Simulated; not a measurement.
# CrB: a trial structure relaxed

Where does CrB go from the start given, structure listed in a database for this formula (I4_1/amd, No. 141)?

Computed with an electronic-structure code (DFT PBE, scalar-relativistic, plane waves, PAW, unless a step's input says otherwise).

**1. The starting structure**

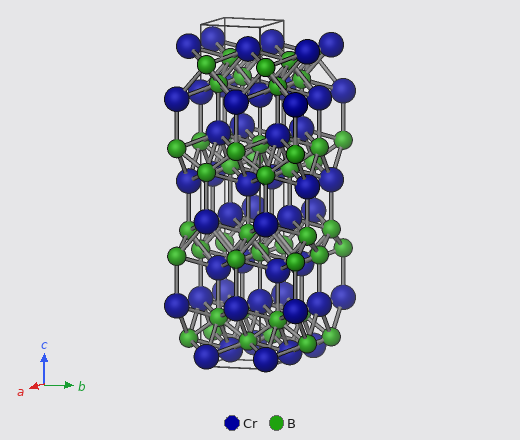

The starting structure, seen slightly off an axis (chromium blue, boron green). 2×2×1 cells are drawn. Atoms on the faces are drawn again on the opposite ones. The cell drawn here is the conventional one.

Coordinates:

```cif
data_structure
_symmetry_space_group_name_H-M 'P 1'
_symmetry_Int_Tables_number 1
_cell_length_a 8.0666
_cell_length_b 8.0666
_cell_length_c 8.0666
_cell_angle_alpha 159.286
_cell_angle_beta 159.286
_cell_angle_gamma 29.459
_cell_volume 65.63
loop_
_atom_site_label
_atom_site_type_symbol
_atom_site_fract_x
_atom_site_fract_y
_atom_site_fract_z
_atom_site_occupancy
Cr1 Cr 0.19757 0.19757 0.00000 1
Cr2 Cr 0.94757 0.44757 0.50000 1
Cr3 Cr 0.55243 0.05243 0.50000 1
Cr4 Cr 0.80243 0.80243 0.00000 1
B1 B 0.34227 0.34227 0.00000 1
B2 B 0.09227 0.59227 0.50000 1
B3 B 0.40773 0.90773 0.50000 1
B4 B 0.65773 0.65773 0.00000 1
```

**2. A first look at the start**

File input.yaml:

```yaml
crystal:
  lattice:
    - [-1.450240897, 1.450240897, 7.8015185116]
    - [1.450240897, -1.450240897, 7.8015185116]
    - [1.450240897, 1.450240897, -7.8015185116]
  atoms:
    - { symbol: Cr, position: [0.19756669, 0.19756669, 0.0], spin: 3.0 }
    - { symbol: Cr, position: [0.94756669, 0.44756669, 0.5], spin: 3.0 }
    - { symbol: Cr, position: [0.55243331, 0.05243331, 0.5], spin: 3.0 }
    - { symbol: Cr, position: [0.80243331, 0.80243331, 0.0], spin: 3.0 }
    - { symbol: B, position: [0.34227217, 0.34227217, 0.0] }
    - { symbol: B, position: [0.09227217, 0.59227217, 0.5] }
    - { symbol: B, position: [0.40772783, 0.90772783, 0.5] }
    - { symbol: B, position: [0.65772783, 0.65772783, 0.0] }
basis:
  ecutwfc: 420
kpoints:
  mp_grid: { grid: [8, 8, 8] }
hamiltonian:
  xc: pbe
scf:
  occupations: { method: gaussian, width: 0.1 }
  lower_state_search: "off"
output:
  forces: true
  stress: true
  eigenvalues: true
  populations: true
magnetization:
  spin_polarized: true
```

The run is started by

```sh
> dft run input.yaml --threads 4 --pin off --max-ram 10240MiB --backend cpu --events-out ev --progress --plain --runs-dir out
```

Log (excerpt; [...] marks lines left out):

```text
Warning: RAYON_NUM_THREADS=4 ignored (pool sized by the plan → 4); use --threads N
[...]
Pseudopotentials: kind: paw
Pseudopotential: Cr, paw, valence charge 14, recommended cutoff 420 eV (normal), Cr.paw
Pseudopotential: B, paw, valence charge 3, recommended cutoff 420 eV (normal), B.paw
Functional definition: PBE
[...]
Crystal: 8 atoms, lattice volume = 65.633 Å³
Basis set: ecut = 420 eV, 1287 PW (Γ), FFT grids on a1+a3, a2+a3, a3, exchange–correlation on 40×40×108 points (8 copies of the dense FFT grid, shifted against one another)
Bands: 48, of which v1, the nominal top of the filled ones, is band 34 counted from 1 (33 counted from 0)
Symmetry: 16 space group operations
Space group: I41/amd (ITA 141), of the structure as read, at distance tolerance 4.0e-5 Å
Magnetic group: BNS 141.551 (UNI 1211), of the structure as read, at distance tolerance 4.0e-5 Å
[...]
WARN: the starting moments were not kept: the SCF closed with an absolute magnetisation of 2.7e-6 μB, where they sum to 12 μB in size (4 sites). That is at most 0.1 of that sum. Measured as dr2_m measures the in/out step, that magnetisation stands 8.4e-13 eV from none, at or under the [...]
  atom   3  Cr     0.00000000    -0.00000000     0.00377902
  atom   4  Cr    -0.00000000     0.00000000     0.00377902
  atom   5  B      0.00000000     0.00000000     0.06964517
  atom   6  B      0.00000000     0.00000000     0.06964517
  atom   7  B      0.00000000     0.00000000    -0.06964517
  atom   8  B      0.00000000     0.00000000    -0.06964517
[...]
--- Stress (GPa, compression-positive) ---
        5.255583       0.000000       0.000000
        0.000000       5.255583       0.000000
        0.000000      -0.000000       4.513267
  P = ⅓ Tr σ = 5.0081 GPa (50.081 kbar)
--- Band table (eV; the first three rows and the last of 118) ---
[...]
--- Löwdin populations: 8 sites ---
  site symbol       q [e]    m [muB]
     0     Cr     13.4734     0.0000
     1     Cr     13.4734     0.0000
     2     Cr     13.4734     0.0000
     3     Cr     13.4734     0.0000
     4      B      3.4708    -0.0000
     5      B      3.4708    -0.0000
     6      B      3.4708    -0.0000
     7      B      3.4708    -0.0000
  spilling = 0.003283 (of n_electrons = 68.000000)
```

Run time: 9.6 s. Hardware: 4 threads of Arm Neoverse V2, shared host; peak memory 0.55 GiB.

By site:

```
atom  Löwdin electrons
 Cr1             13.47
 Cr2             13.47
 Cr3             13.47
 Cr4             13.47
  B5              3.47
  B6              3.47
  B7              3.47
  B8              3.47
```

The Löwdin counts miss 0.22 of the 68 electrons, which the atomic orbitals do not span, so they are no charges.

From the probe: pressure 5.0 GPa, largest force 0.07 eV/Å, gap on this mesh none (metal). Stress or forces are large, so a loose relaxation on a coarse mesh comes first.

**3. Coarse relaxation**

File input.yaml:

```yaml
crystal:
  lattice:
    - [-1.450240897, 1.450240897, 7.8015185116]
    - [1.450240897, -1.450240897, 7.8015185116]
    - [1.450240897, 1.450240897, -7.8015185116]
  atoms:
    - { symbol: Cr, position: [0.19756669, 0.19756669, 0.0] }
    - { symbol: Cr, position: [0.94756669, 0.44756669, 0.5] }
    - { symbol: Cr, position: [0.55243331, 0.05243331, 0.5] }
    - { symbol: Cr, position: [0.80243331, 0.80243331, 0.0] }
    - { symbol: B, position: [0.34227217, 0.34227217, 0.0] }
    - { symbol: B, position: [0.09227217, 0.59227217, 0.5] }
    - { symbol: B, position: [0.40772783, 0.90772783, 0.5] }
    - { symbol: B, position: [0.65772783, 0.65772783, 0.0] }
basis:
  ecutwfc: 420
kpoints:
  mp_grid: { grid: [8, 8, 8] }
hamiltonian:
  xc: pbe
scf:
  occupations: { method: gaussian, width: 0.1 }
  lower_state_search: "off"
output:
  forces: true
  stress: true
  eigenvalues: true
relax:
  adjacent_minimum: "off"
  f_tol: 0.04
  max_steps: 70
  cell: { stress_tol: 0.4 }
```

The run is started by

```sh
> dft run input.yaml --threads 4 --pin off --max-ram 10240MiB --backend cpu --events-out ev --progress --plain --runs-dir out
```

Log:

```text
Warning: RAYON_NUM_THREADS=4 ignored (pool sized by the plan → 4); use --threads N
basis.fft_grid_basis auto: the FFT boxes are laid along the combinations [[1, 0, 1], [0, 1, 1], [0, 0, 1]] of the cell's own vectors, 2.900, 2.900 and 8.067 Å long. The dense box has 20×20×54 points. Along the cell's own vectors, as sized, it would have 54×54×54, 7.29 times as many. Of the 16 symmetry operations that the crystal satisfies within crystal.symmetry.tolerance (time reversal apart; of a slab, those that keep its plane) the dense box along the cell's own vectors carries 16, and the one as laid loses 12 of those. basis.fft_grid_basis: typed keeps the cell's own vectors: state it where this run's energies or levels are differenced outside the engine with another run's, or held beside a run that keeps those vectors.
Engine: dft, aarch64-unknown-linux-gnu
[... 4 set-up lines as earlier in the session ...]
  parameter kappa = 0.804
  parameter beta = 0.06672455060314922
  exchange = pbe_x(kappa = kappa, mu = beta*pi^2/3)
  correlation = pbe_c(beta = beta)
Crystal: 8 atoms, lattice volume = 65.633 Å³
Basis set: ecut = 420 eV, 1287 PW (Γ), FFT grids on a1+a3, a2+a3, a3, exchange–correlation on 40×40×108 points (8 copies of the dense FFT grid, shifted against one another)
Bands: 42, of which v1, the nominal top of the filled ones, is band 34 counted from 1 (33 counted from 0)
[... 2 set-up lines as earlier in the session ...]
k-points: 59 of 512
Non-local potential: Cr, projectors of the file, l = 0: 3, l = 1: 2, l = 2: 3, l = 3: 1
Non-local potential: B, projectors of the file, l = 0: 2, l = 1: 2, l = 2: 1
PAW form: soft (Blöchl's): semilocal exchange-correlation on the pseudo side does not see the compensation charge
PAW one-centre angular grid: Cr, 590 points (default); XC on 64 Gauss nodes
PAW one-centre angular grid: B, 110 points (default); XC on 64 Gauss nodes
Initial density: superposition of atomic densities (neutral atoms: chi_scale 0, normalization atom), corrected by the library's trained network
Initial wavefunctions: pseudopotential atomic-orbital guess
Functional: x = pbe(κ = 0.804, μ = 0.2195149727645171), c = pbe(β = 0.06672455060314922)
SCF iter   1: F=—  HF=-14138.945333 eV  |F-HF|=—  |Δ(HF+E_count)|=         —  Δρ=5.89e-3  dr2=1.23e-2  ethr=1.77e-3  ⟨swp⟩=5.9  Hψ=8719  notcnv=0
preconditioner: auto → Kerker (q_TF=auto, 2.744 Å⁻¹)  [metal: Δε(μ)=0.026 eV  Ē_g=5.615 eV  σ=0.100 eV  W_gap=0.14  n_scr=22 (ndim 8)  ℏωp=27.5 eV  f_vac=0.000  D(μ)=3.25/eV (n_scr^D=30)]
SCF iter   2: F=—  HF=-14138.942819 eV  |F-HF|=—  |Δ(HF+E_count)|=   2.51e-3  Δρ=2.63e-3  dr2=3.15e-3  ethr=1.81e-5  ⟨swp⟩=1.7  Hψ=3123  notcnv=0
SCF iter   3: F=—  HF=-14138.942532 eV  |F-HF|=—  |Δ(HF+E_count)|=   2.87e-4  Δρ=6.96e-4  dr2=3.82e-4  ethr=4.63e-6  ⟨swp⟩=2.3  Hψ=3568  notcnv=0
SCF iter   4: F=—  HF=-14138.942476 eV  |F-HF|=—  |Δ(HF+E_count)|=   5.66e-5  Δρ=2.90e-4  dr2=4.73e-5  ethr=5.62e-7  ⟨swp⟩=2.0  Hψ=3415  notcnv=0
SCF iter   5: F=—  HF=-14138.942591 eV  |F-HF|=—  |Δ(HF+E_count)|=   1.15e-4  Δρ=6.99e-5  dr2=2.22e-6  ethr=6.95e-8  ⟨swp⟩=2.2  Hψ=3690  notcnv=0
SCF iter   6: F=-14138.942591 eV  HF=-14138.942591 eV  |F-HF|=1.64e-8  |Δ(HF+E_count)|=   1.96e-8  Δρ=1.10e-5  dr2=5.86e-8  ethr=1.47e-10  ⟨swp⟩=5.4  Hψ=9392  notcnv=0
SCF 1 converged in 6 iterations: F = -14138.942591 eV  dr2 = 5.86e-8
relax step   1: F+E_penalty+E_count = -14138.94259098 eV  Δ(F+E_penalty+E_count) = +0.000e0 eV  max|allowed force component| = 6.958e-2 eV/Å  Δτ_max = 0.0000 Å  P = +5.009 GPa  Ω = 65.633 Å³  (6 SCF iters, dr2 threshold 1.00e-7 eV, accepted)
Crystal: 8 atoms, lattice volume = 66.322 Å³
Initial density: handed on by an earlier stage of this run
Initial wavefunctions: those handed on with the density
iter 1 solved again at ethr=1.94e-5 eV; its pass at ethr=3.10e-3 eV (dr2=1.32e-2 eV) is discarded
SCF iter   1: F=—  HF=-14138.958985 eV  |F-HF|=—  |Δ(HF+E_count)|=         —  Δρ=3.88e-3  dr2=1.28e-2  ethr=1.94e-5  ⟨swp⟩=1.1  Hψ=8941  notcnv=0
preconditioner: auto → Kerker (q_TF=auto, 2.740 Å⁻¹)  [metal: Δε(μ)=0.015 eV  Ē_g=5.546 eV  σ=0.100 eV  W_gap=0.08  n_scr=22 (ndim 8)  ℏωp=27.4 eV  f_vac=0.000  D(μ)=3.30/eV (n_scr^D=30)]
SCF iter   2: F=—  HF=-14138.956734 eV  |F-HF|=—  |Δ(HF+E_count)|=   2.25e-3  Δρ=1.10e-3  dr2=1.01e-3  ethr=1.88e-5  ⟨swp⟩=2.0  Hψ=3298  notcnv=0
SCF iter   3: F=—  HF=-14138.956512 eV  |F-HF|=—  |Δ(HF+E_count)|=   2.22e-4  Δρ=4.73e-4  dr2=1.72e-4  ethr=1.49e-6  ⟨swp⟩=2.1  Hψ=3088  notcnv=0
SCF iter   4: F=—  HF=-14138.956649 eV  |F-HF|=—  |Δ(HF+E_count)|=   1.37e-4  Δρ=1.47e-4  dr2=8.78e-6  ethr=2.53e-7  ⟨swp⟩=2.0  Hψ=3549  notcnv=0
iter 5 did not close the SCF: its close was put off for the readings that it lacked (scf_convergence_deferred on its scf_iter line)
SCF iter   5: F=-14138.956648 eV  HF=-14138.956648 eV  |F-HF|=1.30e-7  |Δ(HF+E_count)|=   1.35e-6  Δρ=1.85e-5  dr2=2.42e-7  ethr=1.29e-8  ⟨swp⟩=2.0  Hψ=3332  notcnv=0
SCF iter   6: F=-14138.956648 eV  HF=-14138.956648 eV  |F-HF|=1.49e-8  |Δ(HF+E_count)|=   6.11e-9  Δρ=5.78e-6  dr2=2.10e-8  ethr=3.56e-10  ⟨swp⟩=2.0  Hψ=7544  notcnv=0
SCF 2 converged in 6 iterations: F = -14138.956648 eV  dr2 = 2.10e-8
relax step   2: F+E_penalty+E_count = -14138.95664764 eV  Δ(F+E_penalty+E_count) = -1.406e-2 eV  max|allowed force component| = 3.620e-2 eV/Å  Δτ_max = 0.0023 Å  P = +1.765 GPa  Ω = 66.322 Å³  energy of the carried Pulay correction = -9.058e-4 eV  (6 SCF iters, dr2 threshold 8.00e-7 eV, accepted)
Crystal: 8 atoms, lattice volume = 66.699 Å³
iter 1 solved again at ethr=6.26e-6 eV; its pass at ethr=3.10e-3 eV (dr2=4.26e-3 eV) is discarded
SCF iter   1: F=—  HF=-14138.959200 eV  |F-HF|=—  |Δ(HF+E_count)|=         —  Δρ=2.16e-3  dr2=4.07e-3  ethr=6.26e-6  ⟨swp⟩=1.1  Hψ=8888  notcnv=0
preconditioner: auto → Kerker (q_TF=auto, 2.737 Å⁻¹)  [metal: Δε(μ)=0.020 eV  Ē_g=5.526 eV  σ=0.100 eV  W_gap=0.11  n_scr=22 (ndim 8)  ℏωp=27.3 eV  f_vac=0.000  D(μ)=3.33/eV (n_scr^D=30)]
SCF iter   2: F=—  HF=-14138.958486 eV  |F-HF|=—  |Δ(HF+E_count)|=   7.14e-4  Δρ=6.15e-4  dr2=3.37e-4  ethr=5.99e-6  ⟨swp⟩=2.0  Hψ=3289  notcnv=0
SCF iter   3: F=—  HF=-14138.958559 eV  |F-HF|=—  |Δ(HF+E_count)|=   7.27e-5  Δρ=2.64e-4  dr2=5.87e-5  ethr=4.95e-7  ⟨swp⟩=2.1  Hψ=3096  notcnv=0
SCF iter   4: F=—  HF=-14138.958553 eV  |F-HF|=—  |Δ(HF+E_count)|=   5.42e-6  Δρ=8.27e-5  dr2=2.78e-6  ethr=8.63e-8  ⟨swp⟩=2.0  Hψ=3541  notcnv=0
iter 5 did not close the SCF: its close was put off for the readings that it lacked (scf_convergence_deferred on its scf_iter line)
SCF iter   5: F=-14138.958553 eV  HF=-14138.958553 eV  |F-HF|=6.34e-8  |Δ(HF+E_count)|=   4.76e-7  Δρ=1.13e-5  dr2=1.03e-7  ethr=4.09e-9  ⟨swp⟩=2.0  Hψ=3312  notcnv=0
SCF iter   6: F=-14138.958553 eV  HF=-14138.958553 eV  |F-HF|=3.92e-9  |Δ(HF+E_count)|=   3.12e-9  Δρ=2.58e-6  dr2=5.44e-9  ethr=1.51e-10  ⟨swp⟩=2.0  Hψ=7206  notcnv=0
SCF 3 converged in 6 iterations: F = -14138.958553 eV  dr2 = 5.44e-9
relax step   3: F+E_penalty+E_count = -14138.95855293 eV  Δ(F+E_penalty+E_count) = -1.905e-3 eV  max|allowed force component| = 1.673e-2 eV/Å  Δτ_max = 0.0017 Å  P = +0.025 GPa  Ω = 66.699 Å³  energy of the carried Pulay correction = -1.398e-3 eV  (6 SCF iters, dr2 threshold 8.00e-7 eV, accepted)
Basis set: ecut = 420 eV, 1287 PW (Γ), FFT grids on a1+a3, a2+a3, a3, exchange–correlation on 40×40×120 points (8 copies of the dense FFT grid, shifted against one another)
Initial wavefunctions: pseudopotential atomic-orbital guess (no wavefunctions were taken with the density)
iter 1 solved again at ethr=4.22e-8 eV; its pass at ethr=3.10e-3 eV (dr2=2.87e-5 eV) is discarded
SCF iter   1: F=—  HF=-14138.959749 eV  |F-HF|=—  |Δ(HF+E_count)|=         —  Δρ=2.27e-4  dr2=7.85e-7  ethr=4.22e-8  ⟨swp⟩=3.2  Hψ=14813  notcnv=0
preconditioner: auto → Kerker (q_TF=auto, 2.737 Å⁻¹)  [metal: Δε(μ)=0.020 eV  Ē_g=5.540 eV  σ=0.100 eV  W_gap=0.11  n_scr=22 (ndim 8)  ℏωp=27.3 eV  f_vac=0.000  D(μ)=3.34/eV (n_scr^D=30)]
SCF iter   2: F=—  HF=-14138.959982 eV  |F-HF|=—  |Δ(HF+E_count)|=   2.33e-4  Δρ=1.16e-4  dr2=2.14e-7  ethr=1.15e-9  ⟨swp⟩=1.2  Hψ=2501  notcnv=0
SCF iter   3: F=—  HF=-14138.959994 eV  |F-HF|=—  |Δ(HF+E_count)|=   1.24e-5  Δρ=4.96e-6  dr2=7.65e-9  ethr=3.14e-10  ⟨swp⟩=1.7  Hψ=3260  notcnv=0
iter 4 did not close the SCF: its close was put off for the readings that it lacked (scf_convergence_deferred on its scf_iter line)
SCF iter   4: F=-14138.959994 eV  HF=-14138.959994 eV  |F-HF|=3.64e-11  |Δ(HF+E_count)|=   4.39e-9  Δρ=8.83e-7  dr2=3.18e-10  ethr=1.13e-11  ⟨swp⟩=2.0  Hψ=4088  notcnv=0
iter 5 did not close the SCF: its close was put off for the readings that it lacked (scf_convergence_deferred on its scf_iter line)
SCF iter   5: F=-14138.959994 eV  HF=-14138.959994 eV  |F-HF|=1.46e-11  |Δ(HF+E_count)|=  2.04e-10  Δρ=1.66e-7  dr2=1.60e-11  ethr=1.00e-12  ⟨swp⟩=2.0  Hψ=3166  notcnv=0
SCF iter   6: F=-14138.959994 eV  HF=-14138.959994 eV  |F-HF|=1.82e-12  |Δ(HF+E_count)|=  5.46e-12  Δρ=3.77e-8  dr2=1.13e-12  ethr=1.00e-12  ⟨swp⟩=1.0  Hψ=5222  notcnv=0
SCF 4 converged in 6 iterations: F = -14138.959994 eV  dr2 = 1.13e-12
relax step   4: F+E_penalty+E_count = -14138.95999395 eV  Δ(F+E_penalty+E_count) = -1.441e-3 eV  max|allowed force component| = 1.703e-2 eV/Å  Δτ_max = 0.0000 Å  P = +0.043 GPa  Ω = 66.699 Å³  stress off target by 6.15e-2 GPa  SCF on the basis re-selected at this cell (its energy is not comparable with the rows above)  (6 SCF iters)
basis re-selected at this cell: Δ(F+E_penalty+E_count) = -1.441e-3 eV, ΔP = +0.018 GPa vs the last step (what re-selecting the basis moved, of the pressure what is left beyond the Pulay correction that the steps carried, after the strain that the cell walked since its last selection, with what the two solves' SCF thresholds leave and, on support functions, any second-order correction that the steps lacked; it is no measure of the basis error at this ecutwfc). The dense FFT grid was sized anew with the basis: this SCF ran on 20×20×60 points, the steps before it on 20×20×54, so part of this shift can come from that change (see relax.cell in the input reference). This SCF's stress stands 6.15e-2 GPa from its target on what of the cell is left free (relax.cell.stress_tol is 4.00e-1 GPa) and its largest allowed force component is 1.70e-2 eV/Å (relax.f_tol is 4.00e-2 eV/Å): within both
SCF converged after 6 iterations
Free energy (F): -14138.959994 eV
Harris-Foulkes:  -14138.959994 eV  (|F-HF|=1.82e-12)
Internal energy: -14138.943314 eV  (E = F + TS)
E sigma→0 (E₀):  -14138.951654 eV
Entropy (-TS):   -0.016680 eV (-2.085 meV/atom)
Fermi energy:    18.301998 eV
--- Per-component energies (eV) ---
  E_band       = -534.547506
  E_kinetic    = 1580.642751
  E_local      = -5257.367147  (includes V_loc(G=0)·N_el)
  E_nonlocal   = 356.998572
  E_hartree    = 2313.964413
  E_xc         = -695.512364
  E_vxc        = -876.526926  (∫ρ·V_xc dr)
  E_paw        = -5093.145139  (= ΣΔE_a)
  E_vpaw       = -966.225041  (= ΣTr[D̂ρ^β])
  E_aug_tail   = 0.001411  (compensation charges beyond the density's cutoff)
  E_ewald      = -7344.525811
  E_smearing   = -0.016680  (= −TS)
  E_closure    = 0.000000  (closes the sum)
  Σ components = -14138.959994   (vs F -14138.959994, Δ=0.00e0)
--- Forces (eV/Å), atoms counted from 1 ---
  atom   1  Cr     0.00000000    -0.00000000     0.00620184
  atom   2  Cr     0.00000000     0.00000000     0.00620184
  atom   3  Cr    -0.00000000     0.00000000    -0.00620184
  atom   4  Cr    -0.00000000     0.00000000    -0.00620184
  atom   5  B      0.00000000     0.00000000     0.01703446
  atom   6  B      0.00000000    -0.00000000     0.01703446
  atom   7  B     -0.00000000     0.00000000    -0.01703446
  atom   8  B     -0.00000000     0.00000000    -0.01703446
  max |Σ_I F_I| component: 3.47e-18 eV/Å
--- Stress (GPa, compression-positive) ---
        0.033859       0.000000       0.000000
        0.000000       0.033859      -0.000000
        0.000000       0.000000       0.061531
  P = ⅓ Tr σ = 0.0431 GPa (0.431 kbar)
--- Band table (eV; the first three rows and the last of 59) ---
  k-point 0: bands = ["-53.7534", "-53.7195", "-53.6715", "-53.6373", "-25.2867", "-25.0996", "-25.0996", "-25.0944", "-25.0944", "-25.0821", "-25.0780", "-24.9420", "-24.9420", "-24.9171", "-24.9171", "-24.8638", "4.9022", "5.8750", "9.3789", "11.0470", "13.9568", "14.3702", "14.5584", "14.7894", "14.7894", "15.0550", "15.0550", "15.1892", "16.2102", "16.4390", "17.6453", "17.6830", "17.6830", "17.9910", "18.3491", "18.3491", "18.5255", "18.6262", "18.6704", "19.0210", "20.0951", "20.0951"]
  k-point 1: bands = ["-53.7424", "-53.7110", "-53.6724", "-53.6409", "-25.2688", "-25.1707", "-25.1458", "-25.1143", "-25.1021", "-25.0992", "-25.0116", "-24.9616", "-24.9610", "-24.9336", "-24.9155", "-24.8675", "5.3660", "6.2203", "9.9271", "11.4330", "13.3807", "13.4315", "13.7251", "14.3280", "14.6068", "15.1753", "15.2199", "15.3589", "16.5756", "16.9998", "17.0184", "17.0436", "17.3466", "17.6874", "17.9633", "18.5598", "18.6914", "18.9404", "18.9840", "19.1907", "19.5781", "20.6572"]
  k-point 2: bands = ["-53.7152", "-53.6912", "-53.6741", "-53.6501", "-25.2419", "-25.2216", "-25.2085", "-25.1665", "-25.1408", "-25.0877", "-25.0685", "-25.0089", "-24.9995", "-24.9348", "-24.8970", "-24.8966", "6.5902", "7.1658", "11.3244", "11.5541", "12.1124", "12.8955", "12.9687", "13.2284", "14.6984", "14.9977", "15.0122", "15.2107", "15.4059", "15.9401", "16.3458", "16.9281", "17.1516", "18.0556", "18.2640", "18.7810", "19.0630", "19.1215", "19.6458", "19.6787", "20.0325", "21.0137"]
  k-point 58: bands = ["-53.7398", "-53.7398", "-53.6510", "-53.6510", "-25.2271", "-25.2271", "-25.1176", "-25.1176", "-25.0693", "-25.0693", "-24.9604", "-24.9604", "-24.9282", "-24.9282", "-24.9058", "-24.9058", "5.3162", "5.3162", "10.2718", "10.2718", "14.3053", "14.3053", "14.6807", "14.6807", "14.7315", "14.7315", "15.1144", "15.1144", "16.2398", "16.2398", "17.7096", "17.7096", "17.7856", "17.7856", "18.6701", "18.6701", "18.7967", "18.7967", "18.8562", "18.8562", "19.2972", "19.2972"]
--- Relaxed structure (3 steps of the walk, 3 accepted, 1 SCFs on fresh bases) ---
  F+E_penalty+E_count = -14138.95999395 eV   max|allowed force component| = 1.703e-2 eV/Å   (the final SCF, on the basis selected at the relaxed cell)
  cell:  # Å, volume = 66.6993 Å³
    - [-1.4589374558632648, 1.4589374558632648, 7.834075104283721]
    - [1.4589374558632648, -1.4589374558632648, 7.834075104283721]
    - [1.4589374558632648, 1.4589374558632648, -7.834075104283721]
  atoms:
    - { symbol: Cr, position: [0.19746302647207925, 0.19746302647207925, -1.6691402410276247e-36] }
    - { symbol: Cr, position: [0.9474630264720794, 0.44746302647207936, 0.5] }
    - { symbol: Cr, position: [0.5525369735279207, 0.052536973527920784, 0.5] }
    - { symbol: Cr, position: [0.8025369735279209, 0.8025369735279209, 1.7492896830619387e-35] }
    - { symbol: B, position: [0.3425248896841603, 0.3425248896841603, -4.385035951537766e-35] }
    - { symbol: B, position: [0.09252488968416019, 0.5925248896841602, 0.5] }
    - { symbol: B, position: [0.40747511031583994, 0.9074751103158398, 0.5] }
    - { symbol: B, position: [0.65747511031584, 0.65747511031584, -2.31683183813534e-36] }
```

It took 9.5 s on 4 threads of Arm Neoverse V2, shared host; peak memory 0.47 GiB.

Step by step:

| step | E - E(step 1) (eV/cell) | largest force component (eV/Å) | pressure (GPa) | volume (Å³) |
| --- | --- | --- | --- | --- |
| 1 | 0.0000 | 0.0696 | 5.01 | 65.63 |
| 2 | -0.0141 | 0.0362 | 1.77 | 66.32 |
| 3 | -0.0160 | 0.0167 | 0.03 | 66.70 |
| 4 | -0.0174 | 0.0170 | 0.04 | 66.70 |

Step 1 is the start. Step 4 repeats the geometry before it on a plane-wave basis chosen anew for that cell, so its energy need not be comparable with the rows above.

Lengths and angles in the start's conventional setting:

|  | before | after | change |
| --- | --- | --- | --- |
| a (Å) | 2.900 | 2.918 | +0.6 % |
| b (Å) | 2.900 | 2.918 | +0.6 % |
| c (Å) | 15.603 | 15.668 | +0.4 % |
| volume (Å³/atom) | 8.20 | 8.34 | +1.6 % |
| shortest distance (Å) | 1.774 | 1.779 | +0.3 % |
| space group (0.01 Å) | I4_1/amd | I4_1/amd | same |

Forces and stress were held to the start's 16 operations: a distortion of lower symmetry was not tested.

(Part 1 of 3 ends here.)
